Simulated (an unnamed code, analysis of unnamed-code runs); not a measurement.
# V_B (−1) in a 96-atom cell of BN (P6_3/mmc), part 2 of 2

Wanted: the geometry of V_B at charge −1 in BN (P6_3/mmc), and the states that it brings. We take a cell of 96 host atoms with 1 B taken out.

unnamed code; plane-wave PAW DFT, LDA; relaxation and single points of a defect supercell at fixed charge in a uniform background.

So far: Starting point; Relaxing the atoms, LDA.

### Step 3. Single point on the relaxed structure

Level of this step: plane-wave PAW DFT, LDA; single point of a charged defect supercell on the structure relaxed with LDA (unnamed code).

This run also reports how far each state near the gap is spread, and the spin density at the nuclei.

Contents of qm1_M2.point/input.yaml:

```yaml
crystal:
  checkpoint: "../qm1_M2.relax_smeared.run"
  host: checkpoint
total_charge: -1
basis:
  ecutwfc: 420
  xc_grid: 2
hamiltonian:
  xc: lda
kpoints:
  mp_grid: { grid: [1, 1, 1] }
magnetization:
  spin_polarized: true
  initial_magnetization: 2
  spin_locking: { lock_magnetization: hard }
scf:
  occupations: { method: fermi_dirac, width: 0.01 }
  max_iter: 100
output:
  forces: true
  eigenvalues: true
  charged_corrections:
    epsilon: [4.79, 4.79, 2.73]
    static_epsilon: [6.56, 6.56, 3.17]
    defect_position: [0.5, 0.666667, 0.375]
  eigenstates: { localisation: true }
  populations: true
  efg: {}
  band_densities: [{ bands: [v1, v1] }, { bands: [c1, c1] }]
  write_density: true
  write_potential: true
  volumetric_format: npy
checkpoint:
  write: "../qm1_M2.point.run"
  compress: false
  write_wavefunctions: false
  write_every: 100000
```

Command:

```sh
> dft run input.yaml --threads 4 --pin off --max-ram 7536MiB --backend cpu --events-out ev --progress --plain --runs-dir out
```

Numbers of over 12 decimals in the logs are rounded to 6 here.

The program printed:

```text
[...]
crystal.checkpoint: the structure is that of <dir>, a `relax` run, at its step 10: its result, under lda at a charge of -1 e; 95 atoms read, 3 with a starting moment; this run starts in the magnetic order that was found there; [...]
[...]
Crystal: 95 atoms, lattice volume = 868.061 Å³
Basis set: ecut = 420 eV, 17007 PW (Γ), exchange–correlation on 120×120×180 points (8 copies of the dense FFT grid, shifted against one another)
Bands: 287, of which v1, the nominal top of the filled ones, is band 191 counted from 1 (190 counted from 0)
Symmetry: 1 space group operations
[...]
k-points: 1
[...]
Starting moments: Σ|m| = 2 μB on 3 of 95 sites
[...]
SCF iter   1: F=—  HF=-25160.979297 eV  |F-HF|=—  |Δ(HF+E_count)|=         —  Δρ=7.16e-2 (↑7.10e-2 ↓7.16e-2)  dr2=1.69e2  dr2_m=5.70e-1  M=2.000 μB ∫|m|=2.151 μB  β_m=0.30  ethr=3.10e-3  ⟨swp⟩=6.0  Hψ=2566  notcnv=0  defer=53
[...]
SCF iter  11: F=-25095.984599 eV  HF=-25095.984599 eV  |F-HF|=3.24e-10  |Δ(HF+E_count)|=   1.01e-8  Δρ=3.97e-7 (↑3.86e-7 ↓3.97e-7)  dr2=5.53e-9  dr2_m=6.95e-11  M=2.000 μB ∫|m|=2.196 μB  ethr=2.62e-11  ⟨swp⟩=32.5  Hψ=6800  notcnv=0
SCF 1 converged in 11 iterations: F = -25095.984599 eV  dr2 = 5.53e-9
[...]
SCF converged after 11 iterations
[...]
Magnetization: 2.0000 μB (192.0000 up, 190.0000 down)
Absolute magnetization: 2.1987 μB (∫|ρ↑−ρ↓|, with the PAW one-centre terms)
[...]
Per-site moments (μB) at R_I (Å): [(-5.7678911456964495e-5, 0.595759), (-5.760831114204175e-5, 0.595769), (-5.792423239562722e-5, 0.595771), [... 92 left out ...]
Free energy (F): -25095.984599 eV
[...]
Internal energy: -25095.984599 eV  (E = F + TS)
E sigma→0 (E₀):  -25095.984599 eV
Fermi energy:    5.942969 (↑ 6.782327, ↓ 5.900459) eV
[...]
--- Forces (eV/Å), atoms counted from 1 ---
  atom   1  B      0.00123621    -0.00279824    -0.00156281
  atom   2  B      0.00040185    -0.00080171    -0.00212023
  [... 3 atoms left out ...]
  atom   6  B      0.00137894    -0.00014112    -0.00271518
  [... 22 atoms left out ...]
  atom  29  B      0.00011321    -0.00227027     0.00031570
  atom  30  B     -0.00176952     0.00233977     0.00313634
  [... 5 atoms left out ...]
  atom  36  N     -0.00035160    -0.00007599     0.00579788
  [... 16 atoms left out ...]
  atom  53  B     -0.00265715     0.00345048    -0.00443739
  [... 6 atoms left out ...]
  atom  60  N      0.00138302     0.00348865    -0.00134026
  [... 15 atoms left out ...]
  atom  76  B      0.00046914     0.00197835     0.00035213
  atom  77  B      0.00087709     0.00255818     0.00005915
  [... 3 atoms left out ...]
  atom  81  N     -0.00169810    -0.00137387     0.00277915
  atom  82  N      0.00259639    -0.00284673     0.00146259
  [... 13 atoms left out ...]
  max |Σ_I F_I| component: 8.89e-7 eV/Å
--- PAW observables at the nuclei: V_zz in 10²¹ V/m², potentials from the cell's mean, atoms counted from 1 ---
  [... 10 lines on atoms farther from the defect left out ...]
  atom   6  B  V_zz =    +2.797192   η = 0.2719   by run symmetry: allowed
            electrostatic potential = -323.049300 V   contact ρ = 476.151359 e/Å³   contact ρ_s (e/Å³): all electrons +0.025930, valence +0.025325
  [... 44 lines on atoms farther from the defect left out ...]
  atom  29  B  V_zz =    +2.797239   η = 0.2719   by run symmetry: allowed
[...]
atom  30  B  V_zz =    +2.797283   η = 0.2721   by run symmetry: allowed
[...]
atom  36  N  V_zz =    +3.130470   η = 0.0377   by run symmetry: allowed
[...]
atom  53  B  V_zz =    +2.797213   η = 0.2723   by run symmetry: allowed
[...]
atom  60  N  V_zz =    -0.695520   η = 0.7821   by run symmetry: allowed
[...]
atom  76  B  V_zz =    +2.797243   η = 0.2719   by run symmetry: allowed
[...]
atom  77  B  V_zz =    +2.797197   η = 0.2722   by run symmetry: allowed
[...]
atom  81  N  V_zz =    +3.129653   η = 0.0374   by run symmetry: allowed
[...]
atom  82  N  V_zz =    +3.128801   η = 0.0374   by run symmetry: allowed
[...]
F Makov-Payne    = n/a  (the rows are of the electrons' constant alone; dft place-levels tells what screens the charge)
[...]
--- Band table (eV) ---
[...]
--- Löwdin populations: 95 sites ---
  site symbol       q [e]    m [muB]
     0      B      2.6188    -0.0003
     1      B      2.6188    -0.0003
  [... 3 atoms left out ...]
     5      B      2.6737    -0.0204
  [... 22 atoms left out ...]
    28      B      2.6737    -0.0204
    29      B      2.6737    -0.0204
  [... 5 atoms left out ...]
    35      N      5.2782     0.6024
  [... 16 atoms left out ...]
    52      B      2.6738    -0.0204
  [... 6 atoms left out ...]
    59      N      5.3408     0.0220
  [... 15 atoms left out ...]
    75      B      2.6737    -0.0204
    76      B      2.6738    -0.0204
  [... 3 atoms left out ...]
    80      N      5.2782     0.6023
    81      N      5.2782     0.6023
  [... 13 atoms left out ...]
  spilling = 0.007297 (of n_electrons = 382.000000)
--- Band densities, each state counted as filled ---
  window                                       electrons  max residual (eV)  cut levels
  bands: [v1, v1]                    1.000000 + 1.000000             4.1e-4           2
  bands: [c1, c1]                    1.000000 + 1.000000             4.1e-4           2
```

It took 14 s on 4 threads of AMD EPYC 9R45, shared host; peak memory 1.6 GiB.

States next to the filling edge at the first k-point, on the run's own zero (eigenstates.tsv). The participation number counts the atoms that a state is spread over, of 95; bands count from 0.

```tsv
spin	band	energy (eV)	occupation	participation	largest share on	share
down	184	4.313	1.00	11.9	N11	0.17
down	185	4.314	1.00	11.9	N59	0.18
down	186	4.326	1.00	24.7	N78	0.08
down	187	4.668	1.00	11.5	N35	0.12
down	188	5.253	1.00	8.8	N82	0.25
down	189	5.253	1.00	8.8	N81	0.26
down	190	6.548	0.00	3.8	N36	0.46
down	191	6.548	0.00	3.8	N82	0.41
down	192	8.228	0.00	28.3	B64	0.09
down	193	8.228	0.00	27.9	B16	0.08
down	194	8.241	0.00	23.3	B87	0.11
up	186	4.279	1.00	20.3	N78	0.09
up	187	4.493	1.00	12.2	N35	0.14
up	188	5.025	1.00	9.6	N82	0.21
up	189	5.025	1.00	9.6	N81	0.22
up	190	5.338	1.00	4.4	N36	0.43
up	191	5.338	1.00	4.4	N82	0.37
up	192	8.228	0.00	28.2	B64	0.09
up	193	8.228	0.00	27.8	B16	0.08
up	194	8.240	0.00	23.4	B87	0.11
up	195	8.428	0.00	12.2	B17	0.10
up	196	8.432	0.00	12.2	B16	0.14
```

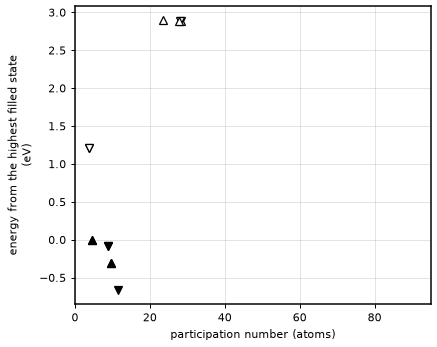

States next to the filling edge at the first k-point: energy against spread. Filled marks are occupied, open marks empty; triangles up and down are the spins.

Under LDA at the zone centre alone, the highest filled state is spin up, spread over 4 of 95 atoms, and the lowest empty one, 1.21 eV above it, is spin down, spread over 4 of 95 atoms.

Valence electrons by atom (Löwdin), nearest atoms first, with the excess over far atoms of the same element, which can also hold differences between inequivalent host sites (the log counts sites from 0):

```tsv
atom	distance from the centre (Å)	electrons	excess
N81	1.52	5.278	-0.055
N82	1.52	5.278	-0.055
N36	1.53	5.278	-0.055
B53	2.48	2.674	0.057
B30	2.48	2.674	0.057
B77	2.49	2.674	0.057
B29	2.49	2.674	0.057
B76	2.49	2.674	0.057
```

The largest moments in the atoms' spheres: N36 0.31, N82 0.31, N81 0.31, N10 0.03, N11 0.03, N59 0.03 μB.

Contact couplings A = (2/3) μ0 ge μB gN μN ρs / (2S h), for each element's most abundant magnetic isotope:

```tsv
atom	isotope	distance from the centre (Å)	contact spin density (e/Å³)	A (MHz)
N81	14N	1.52	1.71	40.9
N82	14N	1.52	1.71	40.9
N36	14N	1.53	1.71	40.9
B54	11B	5.00	-0.0404	-4.3
B5	11B	5.00	-0.0404	-4.3
N34	14N	3.83	0.147	3.5
N59	14N	3.82	0.147	3.5
N10	14N	3.83	0.147	3.5
N11	14N	3.83	0.147	3.5
N12	14N	3.82	0.147	3.5
```

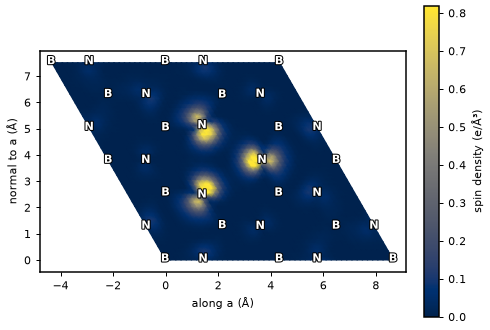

Spin density in the ab plane at fractional z = 0.375, through the centre, with atoms of B and N within 0.45 Å of it.

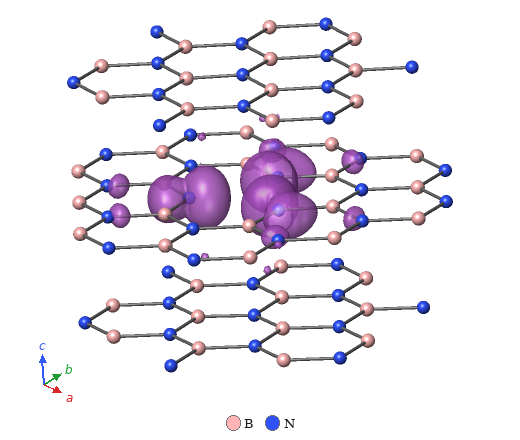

Surface of spin density = 0.047 e/Å³, which holds about 70 % of the integral of its size. Atoms within 5.5 Å of the centre are drawn.

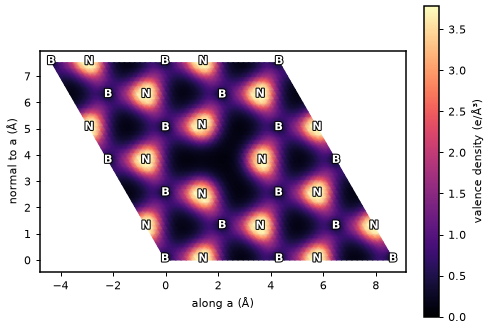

Valence density in the ab plane at fractional z = 0.375, through the centre, with atoms of B and N within 0.45 Å of it. It is the smooth field of the valence electrons, not physical close to the nuclei.

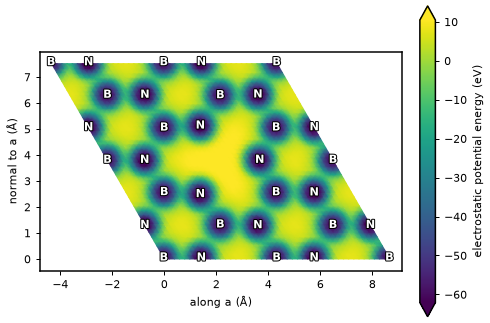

Electrostatic potential energy in the ab plane at fractional z = 0.375, through the centre, with atoms of B and N within 0.45 Å of it. With pseudopotentials it is smooth inside the atoms' cores, unlike the true potential.

From the caveats of place-levels on the LDA run of this state at the zone centre alone, each cut to its opening words:

- charge −1 (2 μB): it parts from the run at its places by a charge that spreads by about 1.5 Å along one vector (1.3 Å or more is wide), by the spins about the atoms, where the [...]
- charge −1 (2 μB): its only k-point is the zone centre, where a defect's energies can be off by tenths of an eV or more
- charge −1 (2 μB): the far atoms show a dipole or second moment of the defect's charge, for which the correction takes or leaves out 0.059 eV: further moments aren't read, and [...]
- charge −1 (2 μB): it set out from the moments of a save, which an earlier run chose

### Step 4. Results

| Property | Result |
| --- | --- |
| charge | −1 |
| total moment | 2.00 μB, locked in the input |
| energy gained in the first finished relaxation of this state as set up | 5.08 eV, from the randomly displaced start |
| largest displacement from the ideal sites | 0.11 Å |
| atoms nearest to the centre | N 1.52, N 1.52, N 1.53, B 2.48, B 2.48, B 2.49, B 2.49, B 2.49, B 2.49 Å |
| highest filled state at the first k-point | spin up, spread over 4 of 95 atoms |
| lowest empty state at the first k-point | 1.21 eV above it, spin down, spread over 4 of 95 atoms |
| largest contact hyperfine coupling | 41 MHz (14N, N81) |

**Reading.** At charge −1 the cell relaxes by 5.08 eV from its start (a figure that depends in part on that start) in its first finished relaxation; after the last one (LDA) atoms stand up to 0.11 Å from the ideal sites; at the first k-point the highest filled state is spread over 4 of 95 atoms and the lowest empty one lies 1.21 eV above it. place-levels (LDA) holds charge −1 at 2 μB. The energy fell by 5.078 eV from the randomly displaced start; against the sites as typed, B27 ends farthest off, by 0.11 Å, once the mean shift is taken out. Against a neutral run at the same places, place-levels reads the difference in charge as wide (1.52 Å where it is widest against the cell, wide from 1.30 Å); the carrier so read can be that of either run. What this leaves open: sampling at the zone centre alone can move energies of charged and open-shell states by tenths of an eV or more in cells of this size; the images are only 8.7 Å apart; LDA makes the gap too small and tends to spread out bound carriers.

[Logs are printed without paths, hosts, clocks, repeated set-up lines and the standing remarks that a program may print on its own settings, such as how far it seeks lower states.]

[Hosts, paths, dates, database ids (printed as entryN), source tags and the programs' standing remarks are cut or masked in the printed files.]

[A defect's name tells the site on which it was built; relaxed atoms can leave that site.]

[For some hosts the program warned that the k-mesh of the response run may be too coarse for force constants and the static dielectric constant; such warnings are not shown here.]
